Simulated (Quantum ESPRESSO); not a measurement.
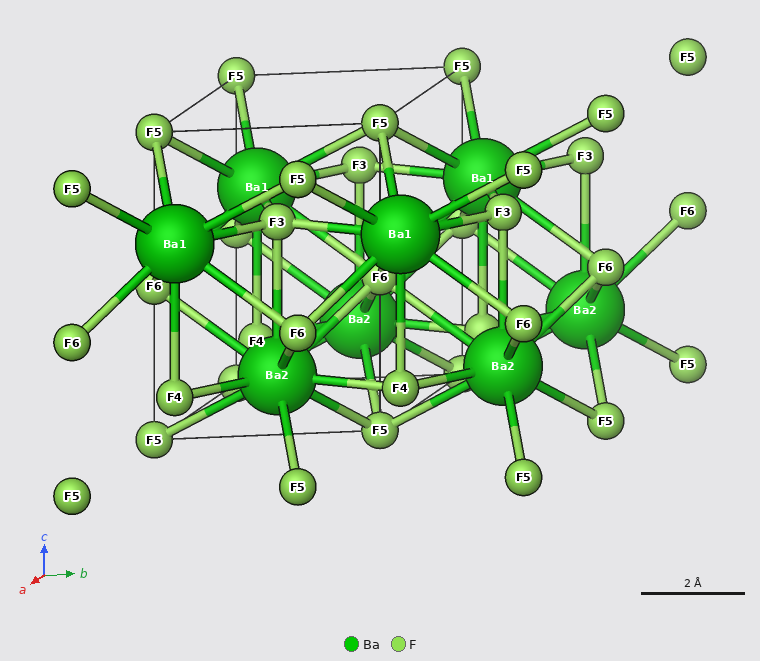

*The structure as given in the input (ball-and-stick view of the cell of the calculation, repeated 2 × 2 × 1, seen slightly off an axis; atoms are numbered from 1 in the order of the input). An atom can appear more than once, as a periodic image.*

**Run report: BaF$_{2}$, band-structure run (part 1 of 2)**

System: BaF$_{2}$ (6 atoms in the cell).
Method: Kohn-Sham DFT of a periodic cell, LDA, GBRV 1.5 LDA, no spin polarisation (Quantum ESPRESSO 7.5).

The structure derives from a Materials Project entry.

**Input file**
```
&CONTROL
  calculation = 'scf'
  prefix = 'pwscf'
  outdir = './tmp'
  pseudo_dir = './pseudo'
  tprnfor = .true.
  tstress = .true.
  disk_io = 'low'
/
&SYSTEM
  ibrav = 0
  celldm(1) = 8
  nat = 6
  ntyp = 2
  ecutwfc = 45
  ecutrho = 360
  nbnd = 33
  occupations = 'smearing'
  smearing = 'fd'
  degauss = 0.00367493
/
&ELECTRONS
  conv_thr = 1.2d-09
  electron_maxstep = 120
  mixing_beta = 0.5
/
ATOMIC_SPECIES
Ba   137.3270 ba_lda_v1.uspp.F.UPF
F     18.9984 f_lda_v1.4.uspp.F.UPF
CELL_PARAMETERS alat
  1.0524334698761   0.0000000000000   0.0000000000000
 -0.5262167349380   0.9114341207211   0.0000000000000
  0.0000000000000   0.0000000000000   1.4684754633972
ATOMIC_POSITIONS crystal
Ba     0.6666666667    0.3333333333    0.7500000000
Ba     0.3333333333    0.6666666667    0.2500000000
F      0.3333333333    0.6666666667    0.7500000000
F      0.6666666667    0.3333333333    0.2500000000
F      0.0000000000    0.0000000000    0.0000000000
F      0.0000000000    0.0000000000    0.5000000000
K_POINTS automatic
7 7 5 0 0 0
```

**File bands.in**
```
&CONTROL
  calculation = 'bands'
  prefix = 'pwscf'
  outdir = './tmp'
  pseudo_dir = './pseudo'
  disk_io = 'low'
  verbosity = 'high'
/
&SYSTEM
  ibrav = 0
  celldm(1) = 8
  nat = 6
  ntyp = 2
  ecutwfc = 45
  ecutrho = 360
  nbnd = 33
  occupations = 'smearing'
  smearing = 'fd'
  degauss = 0.00367493
/
&ELECTRONS
  conv_thr = 1d-08
  electron_maxstep = 120
  mixing_beta = 0.5
  diago_full_acc = .true.
  startingwfc = 'random'
/
ATOMIC_SPECIES
Ba   137.3270 ba_lda_v1.uspp.F.UPF
F     18.9984 f_lda_v1.4.uspp.F.UPF
CELL_PARAMETERS alat
  1.0524334698761   0.0000000000000   0.0000000000000
 -0.5262167349380   0.9114341207211   0.0000000000000
  0.0000000000000   0.0000000000000   1.4684754633972
ATOMIC_POSITIONS crystal
Ba     0.6666666667    0.3333333333    0.7500000000
Ba     0.3333333333    0.6666666667    0.2500000000
F      0.3333333333    0.6666666667    0.7500000000
F      0.6666666667    0.3333333333    0.2500000000
F      0.0000000000    0.0000000000    0.0000000000
F      0.0000000000    0.0000000000    0.5000000000
K_POINTS crystal
60
 0.0000000000  0.0000000000  0.0000000000 1
 0.0714285714  0.0000000000  0.0000000000 1
 0.1428571429  0.0000000000  0.0000000000 1
 0.2142857143  0.0000000000  0.0000000000 1
 0.2857142857  0.0000000000  0.0000000000 1
 0.3571428571  0.0000000000  0.0000000000 1
 0.4285714286  0.0000000000  0.0000000000 1
 0.5000000000  0.0000000000  0.0000000000 1
 0.4583333333  0.0833333333  0.0000000000 1
 0.4166666667  0.1666666667  0.0000000000 1
 0.3750000000  0.2500000000  0.0000000000 1
 0.3333333333  0.3333333333  0.0000000000 1
 0.2962962963  0.2962962963  0.0000000000 1
 0.2592592593  0.2592592593  0.0000000000 1
 0.2222222222  0.2222222222  0.0000000000 1
 0.1851851852  0.1851851852  0.0000000000 1
 0.1481481481  0.1481481481  0.0000000000 1
 0.1111111111  0.1111111111  0.0000000000 1
 0.0740740741  0.0740740741  0.0000000000 1
 0.0370370370  0.0370370370  0.0000000000 1
 0.0000000000  0.0000000000  0.0000000000 1
 0.0000000000  0.0000000000  0.1250000000 1
 0.0000000000  0.0000000000  0.2500000000 1
 0.0000000000  0.0000000000  0.3750000000 1
 0.0000000000  0.0000000000  0.5000000000 1
 0.0625000000  0.0000000000  0.5000000000 1
 0.1250000000  0.0000000000  0.5000000000 1
 0.1875000000  0.0000000000  0.5000000000 1
 0.2500000000  0.0000000000  0.5000000000 1
 0.3125000000  0.0000000000  0.5000000000 1
 0.3750000000  0.0000000000  0.5000000000 1
 0.4375000000  0.0000000000  0.5000000000 1
 0.5000000000  0.0000000000  0.5000000000 1
 0.4583333333  0.0833333333  0.5000000000 1
 0.4166666667  0.1666666667  0.5000000000 1
 0.3750000000  0.2500000000  0.5000000000 1
 0.3333333333  0.3333333333  0.5000000000 1
 0.3030303030  0.3030303030  0.5000000000 1
 0.2727272727  0.2727272727  0.5000000000 1
 0.2424242424  0.2424242424  0.5000000000 1
 0.2121212121  0.2121212121  0.5000000000 1
 0.1818181818  0.1818181818  0.5000000000 1
 0.1515151515  0.1515151515  0.5000000000 1
 0.1212121212  0.1212121212  0.5000000000 1
 0.0909090909  0.0909090909  0.5000000000 1
 0.0606060606  0.0606060606  0.5000000000 1
 0.0303030303  0.0303030303  0.5000000000 1
 0.0000000000  0.0000000000  0.5000000000 1
 0.5000000000  0.0000000000  0.5000000000 1
 0.5000000000  0.0000000000  0.4000000000 1
 0.5000000000  0.0000000000  0.3000000000 1
 0.5000000000  0.0000000000  0.2000000000 1
 0.5000000000  0.0000000000  0.1000000000 1
 0.5000000000  0.0000000000  0.0000000000 1
 0.3333333333  0.3333333333  0.0000000000 1
 0.3333333333  0.3333333333  0.1000000000 1
 0.3333333333  0.3333333333  0.2000000000 1
 0.3333333333  0.3333333333  0.3000000000 1
 0.3333333333  0.3333333333  0.4000000000 1
 0.3333333333  0.3333333333  0.5000000000 1
```

Run on 2 threads of Arm Neoverse V1, 24 GiB of memory available, shared host.

Launch command:
```bash
OMP_NUM_THREADS=1 mpirun -n 2 pw.x -nk 2 -in pw.in > pw.out
OMP_NUM_THREADS=1 mpirun -n 2 pw.x -nk 2 -in bands.in > bands.out
```

**Output**
```
This program is part of the open-source Quantum ESPRESSO suite
     for quantum simulation of materials; please cite
         "P. Giannozzi et al., J. Phys.:Condens. Matter 21 395502 (2009);
         "P. Giannozzi et al., J. Phys.:Condens. Matter 29 465901 (2017);
         "P. Giannozzi et al., J. Chem. Phys. 152 154105 (2020);
          URL
     in publications or presentations arising from this work. More details at

     Message from routine setup:
     using ibrav=0 with symmetry is DISCOURAGED, use correct ibrav instead

     K-points division:     npool     =       2
     Subspace diagonalization in iterative solution of the eigenvalue problem:
     a serial algorithm will be used

     G-vector sticks info
     --------------------
     sticks:   dense  smooth     PW     G-vecs:    dense   smooth      PW
     Sum        1765     871    253                83207    29277    4575

     Using Slab Decomposition

     bravais-lattice index     =            0
     lattice parameter (alat)  =       8.0000  a.u.
     unit-cell volume          =     721.2014 (a.u.)^3
     number of atoms/cell      =            6
     number of atomic types    =            2
     number of electrons       =        48.00
     number of Kohn-Sham states=           33
     kinetic-energy cutoff     =      45.0000  Ry
     charge density cutoff     =     360.0000  Ry
     scf convergence threshold =      1.2E-09
     mixing beta               =       0.5000
     number of iterations used =            8  plain     mixing
     Exchange-correlation=  SLA  PZ   NOGX NOGC
                           (   1   1   0   0   0   0   0)

     celldm(1)=   8.000000  celldm(2)=   0.000000  celldm(3)=   0.000000
     celldm(4)=   0.000000  celldm(5)=   0.000000  celldm(6)=   0.000000

     crystal axes: (cart. coord. in units of alat)
               a(1) = (   1.052433   0.000000   0.000000 )
               a(2) = (  -0.526217   0.911434   0.000000 )
               a(3) = (   0.000000   0.000000   1.468475 )

     reciprocal axes: (cart. coord. in units 2 pi/alat)
               b(1) = (  0.950179  0.548586 -0.000000 )
               b(2) = (  0.000000  1.097172  0.000000 )
               b(3) = (  0.000000 -0.000000  0.680978 )

     PseudoPot. # 1 for Ba read from file:
     ba_lda_v1.uspp.F.UPF
     Pseudo is Ultrasoft + core correction, Zval = 10.0
     Generated by new atomic code, or converted to UPF format
     Using radial grid of  907 points,  7 beta functions with:
                l(1) =   0
                l(2) =   0
                l(3) =   1
                l(4) =   1
                l(5) =   2
                l(6) =   2
                l(7) =   3
     Q(r) pseudized with  6 coefficients,  rinner =    1.700   1.700   1.700
                                                       1.700   1.700   1.700
                                                       1.700

     PseudoPot. # 2 for F  read from file:
     f_lda_v1.4.uspp.F.UPF
     Pseudo is Ultrasoft, Zval =  7.0
     Generated by new atomic code, or converted to UPF format
     Using radial grid of  799 points,  4 beta functions with:
                l(1) =   0
                l(2) =   0
                l(3) =   1
                l(4) =   1
     Q(r) pseudized with  8 coefficients,  rinner =    0.950   0.950   0.950

     atomic species   valence    mass     pseudopotential
     Ba               10.00   137.32700     Ba( 1.00)
     F                 7.00    18.99840     F ( 1.00)

     24 Sym. Ops., with inversion, found (12 have fractional translation)

   Cartesian axes

     site n.     atom                  positions (alat units)
         1        Ba     tau(   1) = (   0.5262167   0.3038114   1.1013566  )
         2        Ba     tau(   2) = (  -0.0000000   0.6076227   0.3671189  )
         3        F      tau(   3) = (  -0.0000000   0.6076227   1.1013566  )
         4        F      tau(   4) = (   0.5262167   0.3038114   0.3671189  )
         5        F      tau(   5) = (   0.0000000   0.0000000   0.0000000  )
         6        F      tau(   6) = (   0.0000000   0.0000000   0.7342377  )

     number of k points=    24  Fermi-Dirac smearing, width (Ry)=  0.0037
                       cart. coord. in units 2pi/alat
        k(    1) = (   0.0000000   0.0000000   0.0000000), wk =   0.0081633
        k(    2) = (   0.0000000   0.0000000   0.1361957), wk =   0.0163265
        k(    3) = (   0.0000000   0.0000000   0.2723913), wk =   0.0163265
        k(    4) = (   0.0000000   0.1567389   0.0000000), wk =   0.0489796
        k(    5) = (   0.0000000   0.1567389   0.1361957), wk =   0.0979592
        k(    6) = (   0.0000000   0.1567389   0.2723913), wk =   0.0979592
        k(    7) = (   0.0000000   0.3134777   0.0000000), wk =   0.0489796
        k(    8) = (   0.0000000   0.3134777   0.1361957), wk =   0.0979592
        k(    9) = (   0.0000000   0.3134777   0.2723913), wk =   0.0979592
        k(   10) = (   0.0000000   0.4702166   0.0000000), wk =   0.0489796
        k(   11) = (   0.0000000   0.4702166   0.1361957), wk =   0.0979592
        k(   12) = (   0.0000000   0.4702166   0.2723913), wk =   0.0979592
        k(   13) = (   0.1357398   0.2351083   0.0000000), wk =   0.0489796
        k(   14) = (   0.1357398   0.2351083   0.1361957), wk =   0.0979592
        k(   15) = (   0.1357398   0.2351083   0.2723913), wk =   0.0979592
        k(   16) = (   0.1357398   0.3918471   0.0000000), wk =   0.0979592
        k(   17) = (   0.1357398   0.3918471   0.1361957), wk =   0.1959184
        k(   18) = (   0.1357398   0.3918471   0.2723913), wk =   0.1959184
        k(   19) = (   0.1357398   0.5485860   0.0000000), wk =   0.0489796
        k(   20) = (   0.1357398   0.5485860   0.1361957), wk =   0.0979592
        k(   21) = (   0.1357398   0.5485860   0.2723913), wk =   0.0979592
        k(   22) = (   0.2714797   0.4702166   0.0000000), wk =   0.0489796
        k(   23) = (   0.2714797   0.4702166   0.1361957), wk =   0.0979592
        k(   24) = (   0.2714797   0.4702166   0.2723913), wk =   0.0979592

     Dense  grid:    83207 G-vectors     FFT dimensions: (  54,  54,  72)

     Smooth grid:    29277 G-vectors     FFT dimensions: (  36,  36,  54)

     Initial potential from superposition of free atoms

     starting charge      47.9746, renormalised to      48.0000

     negative rho (up, down):  1.967E-01 0.000E+00
     Starting wfcs are   42 randomized atomic wfcs

     Self-consistent Calculation

     iteration #  1     ecut=    45.00 Ry     beta= 0.50
     Davidson diagonalization with overlap
     ethr =  1.00E-02,  avg # of iterations =  2.0

     negative rho (up, down):  1.905E-01 0.000E+00

     total energy              =    -335.70489597 Ry
     estimated scf accuracy    <       0.70503671 Ry

     iteration #  2     ecut=    45.00 Ry     beta= 0.50
     Davidson diagonalization with overlap
     ethr =  1.47E-03,  avg # of iterations =  2.0

     negative rho (up, down):  1.884E-01 0.000E+00

     total energy              =    -335.91207589 Ry
     estimated scf accuracy    <       0.23891651 Ry

     iteration #  3     ecut=    45.00 Ry     beta= 0.50
     Davidson diagonalization with overlap
     ethr =  4.98E-04,  avg # of iterations =  2.0

     negative rho (up, down):  1.848E-01 0.000E+00

     total energy              =    -335.95162462 Ry
     estimated scf accuracy    <       0.00725538 Ry

     iteration #  4     ecut=    45.00 Ry     beta= 0.50
     Davidson diagonalization with overlap
     ethr =  1.51E-05,  avg # of iterations =  6.8

     negative rho (up, down):  1.846E-01 0.000E+00

     total energy              =    -335.95216685 Ry
     estimated scf accuracy    <       0.00110121 Ry

     iteration #  5     ecut=    45.00 Ry     beta= 0.50
     Davidson diagonalization with overlap
     ethr =  2.29E-06,  avg # of iterations =  4.0

     negative rho (up, down):  1.845E-01 0.000E+00

     total energy              =    -335.95231320 Ry
     estimated scf accuracy    <       0.00006503 Ry

     iteration #  6     ecut=    45.00 Ry     beta= 0.50
     Davidson diagonalization with overlap
     ethr =  1.35E-07,  avg # of iterations =  2.0

     negative rho (up, down):  1.842E-01 0.000E+00

     total energy              =    -335.95232936 Ry
     estimated scf accuracy    <       0.00000821 Ry

     iteration #  7     ecut=    45.00 Ry     beta= 0.50
     Davidson diagonalization with overlap
     ethr =  1.71E-08,  avg # of iterations =  2.0

     negative rho (up, down):  1.842E-01 0.000E+00

     total energy              =    -335.95233028 Ry
     estimated scf accuracy    <       0.00000058 Ry

     iteration #  8     ecut=    45.00 Ry     beta= 0.50
     Davidson diagonalization with overlap
     ethr =  1.21E-09,  avg # of iterations =  2.0

     negative rho (up, down):  1.842E-01 0.000E+00

     total energy              =    -335.95233032 Ry
     estimated scf accuracy    <       0.00000006 Ry

     iteration #  9     ecut=    45.00 Ry     beta= 0.50
     Davidson diagonalization with overlap
     ethr =  1.22E-10,  avg # of iterations =  2.0

     negative rho (up, down):  1.842E-01 0.000E+00
```

The LDA band structure behind this (6 atoms in its input) needed 1.8 min of wall time on 2 MPI ranks of Arm Neoverse V1. The machine was shared, so the time is rough.
